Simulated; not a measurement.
# TeRh: properties at the relaxed cell

The task, for TeRh: relax it again with other functionals.

Method: DFT PBE, scalar-relativistic, plane waves, PAW.

2 further runs of the same task are left out: 1 that didn't finish, 1 set aside as unsound or not needed.

**1. The structure to begin with**

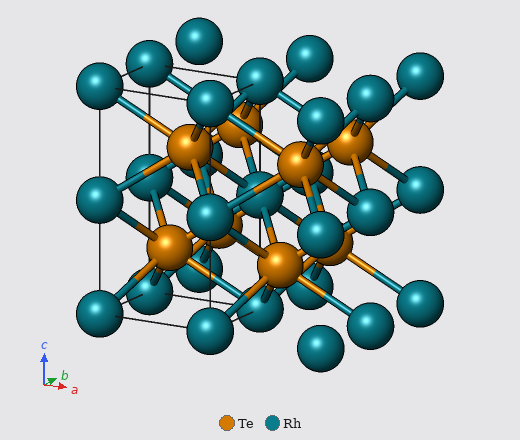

The starting structure, seen slightly off an axis (tellurium orange, rhodium blue). 2×2×1 cells are drawn. Atoms on the faces are drawn again on the opposite ones.

As a file:

```
Te Rh
1.0
     4.06210    0.00000    0.00000
    -2.03105    3.51788    0.00000
     0.00000    0.00000    5.69614
Te Rh
2 2
Direct
  0.33333 0.66667 0.25000
  0.66667 0.33333 0.75000
  0.00000 0.00000 0.00000
  0.00000 0.00000 0.50000
```

This cell was relaxed beforehand with the same method: volume 20.35 Å³/atom, gap on the mesh none (metal).

**2. Relaxing with PBEsol**

File input.yaml:

```yaml
crystal:
  lattice:
    - [4.0620973361, 0.0, 0.0]
    - [-2.031048668, 3.5178794857, 0.0]
    - [0.0, 0.0, 5.69613967]
  atoms:
    - { symbol: Te, position: [0.3333333333, 0.6666666667, 0.25] }
    - { symbol: Te, position: [0.6666666667, 0.3333333333, 0.75] }
    - { symbol: Rh, position: [0.0, 0.0, 0.0] }
    - { symbol: Rh, position: [0.0, 0.0, 0.5] }
basis:
  ecutwfc: 420
kpoints:
  mp_grid: { grid: [12, 12, 8] }
hamiltonian:
  xc: pbesol
scf:
  occupations: { method: gaussian, width: 0.1 }
output:
  forces: true
  stress: true
  eigenvalues: true
relax:
  adjacent_minimum: "off"
  f_tol: 0.005
  max_steps: 50
  cell: { stress_tol: 0.05 }
```

Launch:

```console
$ dft run input.yaml --threads 1 --pin off --max-ram 2560MiB --backend cpu --events-out ev --progress --plain --runs-dir out
```

What it wrote:

```text
Warning: RAYON_NUM_THREADS=1 ignored (pool sized by the plan → 1); use --threads N
Engine: dft, aarch64-unknown-linux-gnu
Pseudopotentials: kind: paw
Pseudopotential: Te, paw, valence charge 16, recommended cutoff 420 eV (normal), Te.paw
Pseudopotential: Rh, paw, valence charge 17, recommended cutoff 420 eV (normal), Rh.paw
Functional definition: PBEsol
  exchange = pbesol_x
  correlation = pbesol_c
Crystal: 4 atoms, lattice volume = 81.398 Å³
Basis set: ecut = 420 eV, 1603 PW (Γ), exchange–correlation on 60×60×80 points (8 copies of the dense FFT grid, shifted against one another)
Bands: 40, of which v1, the nominal top of the filled ones, is band 33 counted from 1 (32 counted from 0)
Symmetry: 24 space group operations
Space group: P63/mmc (ITA 194), of the structure as read, at distance tolerance 4.3e-5 Å
k-points: 95 of 1152
Non-local potential: Te, projectors of the file, l = 0: 2, l = 1: 2, l = 2: 2, l = 3: 2
Non-local potential: Rh, projectors of the file, l = 0: 3, l = 1: 2, l = 2: 2, l = 3: 1
PAW form: soft (Blöchl's): semilocal exchange-correlation on the pseudo side does not see the compensation charge
PAW frozen core: Te, regenerated for the run's functional, and the local potential with it (the file was generated under x = pbe(κ = 0.804, μ = 0.2195149727645171), c = pbe(β = 0.06672455060314922))
PAW frozen core: Rh, regenerated for the run's functional, and the local potential with it (the file was generated under x = pbe(κ = 0.804, μ = 0.2195149727645171), c = pbe(β = 0.06672455060314922))
PAW one-centre angular grid: Te, 590 points (default); XC on 64 Gauss nodes
PAW one-centre angular grid: Rh, 590 points (default); XC on 64 Gauss nodes
Initial density: superposition of atomic densities (neutral atoms: chi_scale 0, normalization atom), corrected by the library's trained network
Initial wavefunctions: pseudopotential atomic-orbital guess
Functional: x = pbesol(κ = 0.804, μ = 0.12345679012345678), c = pbesol(β = 0.046)
SCF iter   1: F=—  HF=-26481.756808 eV  |F-HF|=—  |Δ(HF+E_count)|=         —  Δρ=7.31e-3  dr2=4.71e-2  ethr=1.77e-3  ⟨swp⟩=6.5  Hψ=14953  notcnv=0  defer=5
preconditioner: auto → LDOS  [metal: Δε(μ)=0.020 eV  Ē_g=8.042 eV  σ=0.100 eV  W_gap=0.11  n_scr=22 (ndim 8)  ℏωp=22.5 eV  f_vac=0.014  D(μ)=3.22/eV (n_scr^D=22)  β→1.0]
SCF iter   2: F=—  HF=-26481.751478 eV  |F-HF|=—  |Δ(HF+E_count)|=   5.33e-3  Δρ=3.53e-3  dr2=7.38e-3  ethr=7.13e-5  ⟨swp⟩=2.2  Hψ=7700  notcnv=0  defer=82
SCF iter   3: F=—  HF=-26481.748589 eV  |F-HF|=—  |Δ(HF+E_count)|=   2.89e-3  Δρ=7.54e-4  dr2=4.95e-4  ethr=1.12e-5  ⟨swp⟩=2.0  Hψ=6747  notcnv=0  defer=82
SCF iter   4: F=—  HF=-26481.748502 eV  |F-HF|=—  |Δ(HF+E_count)|=   8.69e-5  Δρ=1.20e-4  dr2=9.67e-6  ethr=7.50e-7  ⟨swp⟩=2.3  Hψ=5072  notcnv=0  defer=82
SCF iter   5: F=—  HF=-26481.748507 eV  |F-HF|=—  |Δ(HF+E_count)|=   5.43e-6  Δρ=2.12e-5  dr2=2.19e-7  ethr=1.46e-8  ⟨swp⟩=2.3  Hψ=5251  notcnv=0  defer=82
SCF iter   6: F=-26481.748507 eV  HF=-26481.748507 eV  |F-HF|=4.91e-10  |Δ(HF+E_count)|=   7.99e-9  Δρ=1.90e-6  dr2=1.54e-9  ethr=1.52e-10  ⟨swp⟩=8.6  Hψ=15229  notcnv=0
SCF 1 converged in 6 iterations: F = -26481.748507 eV  dr2 = 1.54e-9
relax step   1: F+E_penalty+E_count = -26481.74850745 eV  Δ(F+E_penalty+E_count) = +0.000e0 eV  max|allowed force component| = 6.072e-18 eV/Å  Δτ_max = 0.0000 Å  P = -5.657 GPa  Ω = 81.398 Å³  (6 SCF iters, dr2 threshold 1.00e-7 eV, accepted)
Crystal: 4 atoms, lattice volume = 72.523 Å³
Basis set: ecut = 420 eV, 1447 PW (Γ), exchange–correlation on 60×60×80 points (8 copies of the dense FFT grid, shifted against one another)
Initial density: handed on by an earlier stage of this run
Initial wavefunctions: those handed on with the density
iter 1 solved again at ethr=3.09e-5 eV; its pass at ethr=3.10e-3 eV (dr2=2.04e-2 eV) is discarded
SCF iter   1: F=—  HF=-26481.620534 eV  |F-HF|=—  |Δ(HF+E_count)|=         —  Δρ=6.31e-3  dr2=2.16e-2  ethr=3.09e-5  ⟨swp⟩=2.0  Hψ=20688  notcnv=0
preconditioner: auto → Kerker (q_TF=auto, 2.686 Å⁻¹)  [metal: Δε(μ)=0.007 eV  Ē_g=8.870 eV  σ=0.100 eV  W_gap=0.04  n_scr=22 (ndim 8)  ℏωp=23.9 eV  f_vac=0.001  D(μ)=2.41/eV (n_scr^D=22)]
SCF iter   2: F=—  HF=-26481.618968 eV  |F-HF|=—  |Δ(HF+E_count)|=   1.57e-3  Δρ=3.55e-3  dr2=6.83e-3  ethr=3.09e-5  ⟨swp⟩=1.0  Hψ=3800  notcnv=0
SCF iter   3: F=—  HF=-26481.618676 eV  |F-HF|=—  |Δ(HF+E_count)|=   2.92e-4  Δρ=8.22e-4  dr2=7.65e-4  ethr=1.04e-5  ⟨swp⟩=2.1  Hψ=4876  notcnv=0
SCF iter   4: F=—  HF=-26481.618658 eV  |F-HF|=—  |Δ(HF+E_count)|=   1.78e-5  Δρ=2.62e-4  dr2=6.29e-5  ethr=1.16e-6  ⟨swp⟩=2.2  Hψ=4829  notcnv=0
SCF iter   5: F=—  HF=-26481.618676 eV  |F-HF|=—  |Δ(HF+E_count)|=   1.78e-5  Δρ=7.17e-5  dr2=4.44e-6  ethr=9.54e-8  ⟨swp⟩=2.6  Hψ=6257  notcnv=0
SCF iter   6: F=-26481.618676 eV  HF=-26481.618676 eV  |F-HF|=4.66e-8  |Δ(HF+E_count)|=   3.71e-8  Δρ=2.22e-5  dr2=3.11e-7  ethr=6.06e-10  ⟨swp⟩=3.7  Hψ=17235  notcnv=0
SCF 2 converged in 6 iterations: F = -26481.618676 eV  dr2 = 3.11e-7
relax step   2: F+E_penalty+E_count = -26481.61867598 eV  Δ(F+E_penalty+E_count) = +1.298e-1 eV  max|allowed force component| = 1.156e-17 eV/Å  Δτ_max = 0.0000 Å  P = +12.518 GPa  Ω = 72.523 Å³  energy of the carried Pulay correction = +3.224e-3 eV  (6 SCF iters, dr2 threshold 4.00e-7 eV, rejected (line search))
Crystal: 4 atoms, lattice volume = 78.410 Å³
Basis set: ecut = 420 eV, 1531 PW (Γ), exchange–correlation on 60×60×80 points (8 copies of the dense FFT grid, shifted against one another)
iter 1 solved again at ethr=1.64e-5 eV; its pass at ethr=3.10e-3 eV (dr2=1.08e-2 eV) is discarded
SCF iter   1: F=—  HF=-26481.813047 eV  |F-HF|=—  |Δ(HF+E_count)|=         —  Δρ=4.34e-3  dr2=1.18e-2  ethr=1.64e-5  ⟨swp⟩=2.1  Hψ=20693  notcnv=0
preconditioner: auto → LDOS  [metal: Δε(μ)=0.035 eV  Ē_g=8.311 eV  σ=0.100 eV  W_gap=0.20  n_scr=22 (ndim 8)  ℏωp=23.0 eV  f_vac=0.015  D(μ)=2.85/eV (n_scr^D=22)  β→1.0]
SCF iter   2: F=—  HF=-26481.813181 eV  |F-HF|=—  |Δ(HF+E_count)|=   1.34e-4  Δρ=2.10e-3  dr2=2.83e-3  ethr=1.64e-5  ⟨swp⟩=2.3  Hψ=6680  notcnv=0
SCF iter   3: F=—  HF=-26481.812558 eV  |F-HF|=—  |Δ(HF+E_count)|=   6.23e-4  Δρ=5.39e-4  dr2=1.71e-4  ethr=4.29e-6  ⟨swp⟩=2.1  Hψ=6877  notcnv=0
SCF iter   4: F=—  HF=-26481.812518 eV  |F-HF|=—  |Δ(HF+E_count)|=   4.05e-5  Δρ=7.28e-5  dr2=4.55e-6  ethr=2.59e-7  ⟨swp⟩=2.0  Hψ=6750  notcnv=0
SCF iter   5: F=—  HF=-26481.812527 eV  |F-HF|=—  |Δ(HF+E_count)|=   8.96e-6  Δρ=1.28e-5  dr2=8.98e-8  ethr=6.89e-9  ⟨swp⟩=2.0  Hψ=6082  notcnv=0
SCF iter   6: F=—  HF=-26481.812527 eV  |F-HF|=—  |Δ(HF+E_count)|=   1.25e-8  Δρ=2.53e-6  dr2=4.26e-9  ethr=1.36e-10  ⟨swp⟩=2.0  Hψ=6064  notcnv=0
SCF iter   7: F=—  HF=-26481.812527 eV  |F-HF|=—  |Δ(HF+E_count)|=  2.55e-11  Δρ=3.69e-7  dr2=1.22e-10  ethr=6.46e-12  ⟨swp⟩=2.8  Hψ=6632  notcnv=0
SCF iter   8: F=-26481.812527 eV  HF=-26481.812527 eV  |F-HF|=1.09e-11  |Δ(HF+E_count)|=  1.46e-11  Δρ=6.01e-8  dr2=2.06e-12  ethr=1.00e-12  ⟨swp⟩=5.5  Hψ=13970  notcnv=0
SCF 3 converged in 8 iterations: F = -26481.812527 eV  dr2 = 2.06e-12
relax step   3: F+E_penalty+E_count = -26481.81252655 eV  Δ(F+E_penalty+E_count) = -6.402e-2 eV  max|allowed force component| = 1.243e-17 eV/Å  Δτ_max = 0.0000 Å  P = -0.885 GPa  Ω = 78.410 Å³  energy of the carried Pulay correction = +1.045e-3 eV  (8 SCF iters, accepted)
Crystal: 4 atoms, lattice volume = 77.938 Å³
iter 1 solved again at ethr=9.39e-8 eV; its pass at ethr=3.10e-3 eV (dr2=6.20e-5 eV) is discarded
SCF iter   1: F=—  HF=-26481.814060 eV  |F-HF|=—  |Δ(HF+E_count)|=         —  Δρ=3.62e-4  dr2=6.91e-5  ethr=9.39e-8  ⟨swp⟩=3.0  Hψ=19461  notcnv=0
preconditioner: auto → Kerker (q_TF=auto, 2.654 Å⁻¹)  [metal: Δε(μ)=0.029 eV  Ē_g=8.349 eV  σ=0.100 eV  W_gap=0.16  n_scr=22 (ndim 8)  ℏωp=23.0 eV  f_vac=0.009  D(μ)=2.86/eV (n_scr^D=22)]
SCF iter   2: F=—  HF=-26481.814065 eV  |F-HF|=—  |Δ(HF+E_count)|=   4.83e-6  Δρ=2.01e-4  dr2=2.23e-5  ethr=9.39e-8  ⟨swp⟩=1.0  Hψ=3800  notcnv=0
SCF iter   3: F=—  HF=-26481.814064 eV  |F-HF|=—  |Δ(HF+E_count)|=   1.27e-6  Δρ=4.47e-5  dr2=2.63e-6  ethr=3.38e-8  ⟨swp⟩=2.1  Hψ=5012  notcnv=0
iter 4 did not close the SCF: its close was put off for the readings that it lacked (scf_convergence_deferred on its scf_iter line)
SCF iter   4: F=-26481.814064 eV  HF=-26481.814064 eV  |F-HF|=2.80e-8  |Δ(HF+E_count)|=   3.65e-9  Δρ=1.37e-5  dr2=2.16e-7  ethr=3.99e-9  ⟨swp⟩=2.0  Hψ=4483  notcnv=0
iter 5 did not close the SCF: its close was put off for the readings that it lacked (scf_convergence_deferred on its scf_iter line)
SCF iter   5: F=-26481.814064 eV  HF=-26481.814064 eV  |F-HF|=5.31e-10  |Δ(HF+E_count)|=   5.07e-8  Δρ=3.48e-6  dr2=1.19e-8  ethr=3.27e-10  ⟨swp⟩=2.1  Hψ=4957  notcnv=0
SCF iter   6: F=-26481.814064 eV  HF=-26481.814064 eV  |F-HF|=1.60e-10  |Δ(HF+E_count)|=   2.71e-9  Δρ=8.83e-7  dr2=6.40e-10  ethr=1.80e-11  ⟨swp⟩=2.0  Hψ=11633  notcnv=0
SCF 4 converged in 6 iterations: F = -26481.814064 eV  dr2 = 6.40e-10
relax step   4: F+E_penalty+E_count = -26481.81406368 eV  Δ(F+E_penalty+E_count) = -1.537e-3 eV  max|allowed force component| = 9.541e-18 eV/Å  Δτ_max = 0.0000 Å  P = -0.019 GPa  Ω = 77.938 Å³  energy of the carried Pulay correction = +1.214e-3 eV  (6 SCF iters, dr2 threshold 4.00e-7 eV, accepted)
Basis set: ecut = 420 eV, 1531 PW (Γ), exchange–correlation on 54×54×80 points (8 copies of the dense FFT grid, shifted against one another)
Initial wavefunctions: pseudopotential atomic-orbital guess (no wavefunctions were taken with the density)
iter 1 solved again at ethr=8.30e-8 eV; its pass at ethr=3.10e-3 eV (dr2=5.48e-5 eV) is discarded
SCF iter   1: F=—  HF=-26481.812785 eV  |F-HF|=—  |Δ(HF+E_count)|=         —  Δρ=7.88e-5  dr2=7.06e-7  ethr=8.30e-8  ⟨swp⟩=3.9  Hψ=24992  notcnv=0
SCF iter   2: F=—  HF=-26481.812794 eV  |F-HF|=—  |Δ(HF+E_count)|=   8.91e-6  Δρ=3.97e-5  dr2=1.59e-7  ethr=1.07e-9  ⟨swp⟩=2.2  Hψ=6865  notcnv=0
SCF iter   3: F=—  HF=-26481.812794 eV  |F-HF|=—  |Δ(HF+E_count)|=   1.14e-7  Δρ=6.62e-6  dr2=8.13e-9  ethr=2.41e-10  ⟨swp⟩=2.4  Hψ=6797  notcnv=0
SCF iter   4: F=—  HF=-26481.812794 eV  |F-HF|=—  |Δ(HF+E_count)|=   3.49e-9  Δρ=5.50e-7  dr2=2.05e-10  ethr=1.23e-11  ⟨swp⟩=2.1  Hψ=6897  notcnv=0
iter 5 did not close the SCF: its close was put off for the readings that it lacked (scf_convergence_deferred on its scf_iter line)
SCF iter   5: F=-26481.812794 eV  HF=-26481.812794 eV  |F-HF|=1.46e-11  |Δ(HF+E_count)|=  4.00e-11  Δρ=1.63e-7  dr2=2.50e-11  ethr=1.00e-12  ⟨swp⟩=1.1  Hψ=3808  notcnv=0
SCF iter   6: F=-26481.812794 eV  HF=-26481.812794 eV  |F-HF|=1.46e-11  |Δ(HF+E_count)|=  7.28e-12  Δρ=3.48e-8  dr2=1.49e-12  ethr=1.00e-12  ⟨swp⟩=3.5  Hψ=13317  notcnv=0
SCF 5 converged in 6 iterations: F = -26481.812794 eV  dr2 = 1.49e-12
relax step   5: F+E_penalty+E_count = -26481.81279439 eV  Δ(F+E_penalty+E_count) = +1.269e-3 eV  max|allowed force component| = 7.806e-18 eV/Å  Δτ_max = 0.0000 Å  P = -0.014 GPa  Ω = 77.938 Å³  stress off target by 1.96e-2 GPa  SCF on the basis re-selected at this cell (its energy is not comparable with the rows above)  (6 SCF iters)
basis re-selected at this cell: Δ(F+E_penalty+E_count) = +1.269e-3 eV, ΔP = +0.005 GPa vs the last step (what re-selecting the basis moved, of the pressure what is left beyond the Pulay correction that the steps carried, after the strain that the cell walked since its last selection, with what the two solves' SCF thresholds leave and, on support functions, any second-order correction that the steps lacked; it is no measure of the basis error at this ecutwfc). The dense FFT grid was sized anew with the basis: this SCF ran on 27×27×40 points, the steps before it on 30×30×40, so part of this shift can come from that change (see relax.cell in the input reference). This SCF's stress stands 1.96e-2 GPa from its target on what of the cell is left free (relax.cell.stress_tol is 5.00e-2 GPa) and its largest allowed force component is 7.81e-18 eV/Å (relax.f_tol is 5.00e-3 eV/Å): within both
SCF converged after 6 iterations
Free energy (F): -26481.812794 eV
Harris-Foulkes:  -26481.812794 eV  (|F-HF|=1.46e-11)
Internal energy: -26481.798516 eV  (E = F + TS)
E sigma→0 (E₀):  -26481.805655 eV
Entropy (-TS):   -0.014279 eV (-3.570 meV/atom)
Fermi energy:    16.607417 eV
--- Per-component energies (eV) ---
  E_band       = -662.876127
  E_kinetic    = 1520.175743
  E_local      = -5810.568620  (includes V_loc(G=0)·N_el)
  E_nonlocal   = 104.285825
  E_hartree    = 2802.195029
  E_xc         = -690.715080
  E_vxc        = -768.124128  (∫ρ·V_xc dr)
  E_paw        = -16223.119528  (= ΣΔE_a)
  E_vpaw       = -1313.036442  (= ΣTr[D̂ρ^β])
  E_aug_tail   = 0.001364  (compensation charges beyond the density's cutoff)
  E_ewald      = -8185.355278
  E_core_change = 1.302030  (= ΣΔE_core)
  E_smearing   = -0.014279  (= −TS)
  E_closure    = 0.000000  (closes the sum)
  Σ components = -26481.812794   (vs F -26481.812794, Δ=0.00e0)
--- Forces (eV/Å), atoms counted from 1 ---
  atom   1  Te    -0.00000000    -0.00000000     0.00000000
  atom   2  Te     0.00000000     0.00000000    -0.00000000
  atom   3  Rh     0.00000000    -0.00000000     0.00000000
  atom   4  Rh     0.00000000     0.00000000     0.00000000
  max |Σ_I F_I| component: 1.16e-18 eV/Å
--- Stress (GPa, compression-positive) ---
       -0.019614       0.000000       0.000000
        0.000000      -0.019614      -0.000000
        0.000000      -0.000000      -0.002555
  P = ⅓ Tr σ = -0.0139 GPa (-0.139 kbar)
--- Band table (eV; the first three rows and the last of 95) ---
  k-point 0: bands = ["-61.6581", "-61.6347", "-29.8116", "-29.6203", "-29.6203", "-29.5916", "-29.5916", "-29.5381", "-21.1764", "-21.1764", "-21.1665", "-21.1665", "-21.1658", "-21.1649", "-21.1607", "-21.1607", "-21.1580", "-21.1580", "2.4490", "5.1337", "9.4935", "11.0141", "11.0141", "12.3193", "13.3292", "13.3292", "13.9313", "13.9313", "15.3307", "15.3307", "15.5541", "15.5541", "17.0604", "17.6172", "18.9856", "19.6437", "19.6437", "21.1455", "22.0179", "22.0179"]
  k-point 1: bands = ["-61.6572", "-61.6356", "-29.8014", "-29.6192", "-29.6192", "-29.5927", "-29.5927", "-29.5487", "-21.1757", "-21.1757", "-21.1664", "-21.1664", "-21.1658", "-21.1650", "-21.1609", "-21.1609", "-21.1587", "-21.1587", "2.5153", "4.9449", "9.7656", "11.0785", "11.0785", "12.3911", "13.3806", "13.3806", "13.6615", "13.6615", "15.0450", "15.0450", "16.0676", "16.0676", "16.6908", "17.2293", "19.3178", "19.5621", "19.5621", "21.4983", "22.1076", "22.1076"]
  k-point 2: bands = ["-61.6546", "-61.6381", "-29.7722", "-29.6161", "-29.6161", "-29.5958", "-29.5958", "-29.5787", "-21.1738", "-21.1738", "-21.1659", "-21.1659", "-21.1657", "-21.1651", "-21.1614", "-21.1614", "-21.1605", "-21.1605", "2.7118", "4.4945", "10.4545", "11.2699", "11.2699", "12.5584", "13.1084", "13.1084", "13.5310", "13.5310", "14.7408", "14.7408", "15.9105", "16.4923", "16.8161", "16.8161", "19.3123", "19.3123", "19.9489", "22.1790", "22.3572", "22.3572"]
  k-point 94: bands = ["-61.6462", "-61.6462", "-29.6758", "-29.6758", "-29.6108", "-29.6108", "-29.6089", "-29.6089", "-21.1709", "-21.1709", "-21.1682", "-21.1682", "-21.1627", "-21.1627", "-21.1612", "-21.1612", "-21.1590", "-21.1590", "4.4689", "4.4689", "10.3819", "10.3819", "11.2153", "11.2153", "12.2485", "12.2485", "14.1905", "14.1905", "14.2430", "14.2430", "15.2265", "15.2265", "15.5031", "15.5031", "19.5837", "19.5837", "22.1731", "22.1731", "22.9486", "22.9486"]
--- Relaxed structure (4 steps of the walk, 3 accepted, 1 SCFs on fresh bases) ---
  F+E_penalty+E_count = -26481.81279439 eV   max|allowed force component| = 7.806e-18 eV/Å   (the final SCF, on the basis selected at the relaxed cell)
  cell:  # Å, volume = 77.9377 Å³
    - [4.007771543363509, -2.848147169038837e-11, 0.0]
    - [-2.0038857716570884, 3.4708319691314062, 0.0]
    - [0.0, 0.0, 5.602875737802654]
  atoms:
    - { symbol: Te, position: [0.3333333333333332, 0.6666666666666666, 0.24999999999999997] }
    - { symbol: Te, position: [0.6666666666666666, 0.3333333333333332, 0.75] }
    - { symbol: Rh, position: [8.133286082115604e-35, 3.648011170283644e-35, 0.0] }
    - { symbol: Rh, position: [8.120939153550005e-35, 3.648011170283543e-35, 0.49999999999999994] }
```

Wall time 76 s (1 thread of Arm Neoverse V2, shared host); peak memory 0.51 GiB.

Step by step:

| step | E - E(step 1) (eV/cell) | largest force component (eV/Å) | pressure (GPa) | volume (Å³) |
| --- | --- | --- | --- | --- |
| 1 | 0.0000 | 0.0000 | -5.66 | 81.40 |
| 2 | 0.1298 | 0.0000 | 12.52 | 72.52 |
| 3 | -0.0640 | 0.0000 | -0.88 | 78.41 |
| 4 | -0.0656 | 0.0000 | -0.02 | 77.94 |
| 5 | -0.0643 | 0.0000 | -0.01 | 77.94 |

Step 1 is the start. Step 5 repeats the geometry before it on a plane-wave basis chosen anew for that cell, so its energy need not be comparable with the rows above. Step 2 was tried and not accepted.

|  | before | after | change |
| --- | --- | --- | --- |
| a (Å) | 4.062 | 4.008 | -1.3 % |
| b (Å) | 4.062 | 4.008 | -1.3 % |
| c (Å) | 5.696 | 5.603 | -1.6 % |
| volume (Å³/atom) | 20.35 | 19.48 | -4.3 % |
| shortest distance (Å) | 2.744 | 2.705 | -1.4 % |
| space group (0.01 Å) | P6_3/mmc | P6_3/mmc | same |

The run keeps the 24 symmetry operations of the start, so it could not have lowered the symmetry.

[end of part 1 of 2]
